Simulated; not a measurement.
## Single-point calculation of C2H3ClSi

- system: C2H3ClSi
- method: RKS r2SCAN-D4/def2-TZVPP

The geometry comes from this level: PBE0-D4/def2-TZVP.

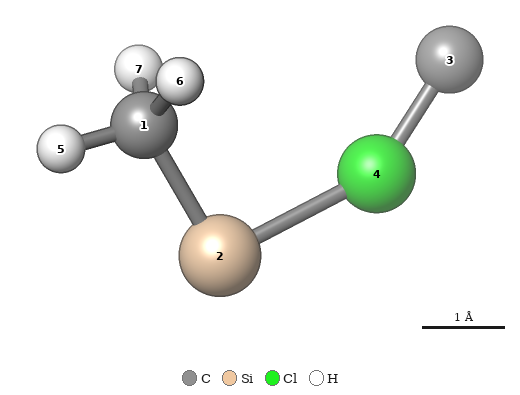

*The structure as given in the input (ball-and-stick view, seen at a tilt; atoms are numbered from 1 in the order of the input).*

Key numbers

```json
{"quantity": "outcome", "value": "converged"}
{"quantity": "total energy", "value": "−22514.2394 eV"}
{"quantity": "mean-field energy", "value": "−22514.1997 eV"}
{"quantity": "dispersion energy", "value": "−0.0397 eV"}
{"quantity": "SCF solution under orbital rotations", "value": "stable"}
{"quantity": "hardware", "value": "2 threads of Intel Xeon @ 2.50GHz, 11 GiB of memory available, shared host"}
{"quantity": "wall time", "value": "9.5 s (CPU time 17 s)"}
{"quantity": "peak memory", "value": "0.24 GiB"}
```

Input file
```yaml
crystal:
  periodic: [false, false, false]
  atoms:
    - {symbol: C, position_ang: [-0.423994, 0.891993, -0.284464]}
    - {symbol: Si, position_ang: [-1.332960, -0.762038, -0.101737]}
    - {symbol: C, position_ang: [2.090934, -1.955980, 0.858933]}
    - {symbol: Cl, position_ang: [0.461029, -1.911059, 0.519122]}
    - {symbol: H, position_ang: [-1.170828, 1.629168, -0.601327]}
    - {symbol: H, position_ang: [0.013927, 1.243234, 0.654565]}
    - {symbol: H, position_ang: [0.361893, 0.864678, -1.045082]}
basis:
  gaussian: {orbitals: def2-TZVPP}
hamiltonian: {xc: r2scan, dispersion: d4}
```

Command:
```bash
dft run in.yaml --threads 2 --pin off --events-out ev --progress --plain --max-ram 4352MiB
```

Output
```
Functional definition: r2SCAN
  name "r2SCAN"
  cite "Furness, Kaplan, Ning, Perdew & Sun, J. Phys. Chem. Lett. 11, 8208 (2020) doi:10.1021/acs.jpclett.0c02405"
  cite "Furness, Kaplan, Ning, Perdew & Sun, J. Phys. Chem. Lett. 11, 9248 (2020) doi:10.1021/acs.jpclett.0c03077"
  parent r2scan
  parameter k0 = 0.174
  parameter k1 = 0.065
  parameter a1 = 4.9479
  exchange = r2scan_x(k0 = k0, k1 = k1, a1 = a1)
  correlation = r2scan_c
1119 factors; their error is unknown
mean field evaluation 1: about -22502.9273 eV, gradient 6.8e1 eV
mean field evaluation 2: about -22436.5016 eV, gradient 1.4e2 eV
mean field evaluation 4: about -22512.3856 eV, gradient 2.3e1 eV
mean field evaluation 8: about -22514.2264 eV, gradient 1.2e0 eV
mean field evaluation 16: about -22514.1997 eV, gradient 4.1e-3 eV
mean field evaluation 32: about -22513.5633 eV, gradient 1.0e1 eV
mean field -22514.19965169 eV, -827.3815765270 hartree, gradient 1.2e-5 eV, S^2 0.000000; 3 other end points of the search recorded, 0 dependent functions left out
reference -22514.19966264 eV, -827.3815769295 hartree; 23, 23 occupied and 165, 165 virtual orbitals, 1119 factors
Total energy: -22514.23940221 eV, -827.3830373317 hartree
```
